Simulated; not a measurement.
# The crystal structure of BaTiO₃

BaTiO₃, trigonal, space group R3m (No. 160); a = 5.635 Å and c = 6.925 Å. The picture shows the structure after relaxing cell and atoms with PBEsol.

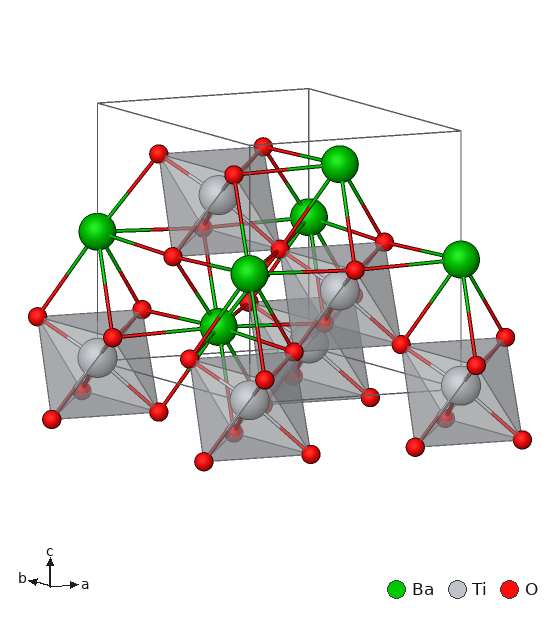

The Ti atoms sit inside the shaded polyhedra. The frame is the conventional cell. Atoms beyond the cell are drawn where they complete the neighbours of those inside.

Around each Ba lie twelve O, at the corners of a cuboctahedron, nine at 2.76–2.82 Å and three at 2.89 Å. Each Ti has six O neighbours, three at 1.88 Å and three at 2.12 Å, at the corners of a distorted octahedron. The BaO₁₂ cuboctahedra share faces and corners with one another. The TiO₆ octahedra share corners with one another. Each O is bound to four Ba and two Ti. The bonds link all atoms into one three-dimensional net.

The conventional cell holds 3 formula units in 190.4 Å³, which makes a density of 6.10 g/cm³.

Cost of the run (cell relaxation, PBEsol, BaTiO3, 5 atoms, k-mesh 6×6×6, cutoff 420 eV): 26 s of wall time on 4 threads of Arm Neoverse N1, shared host.
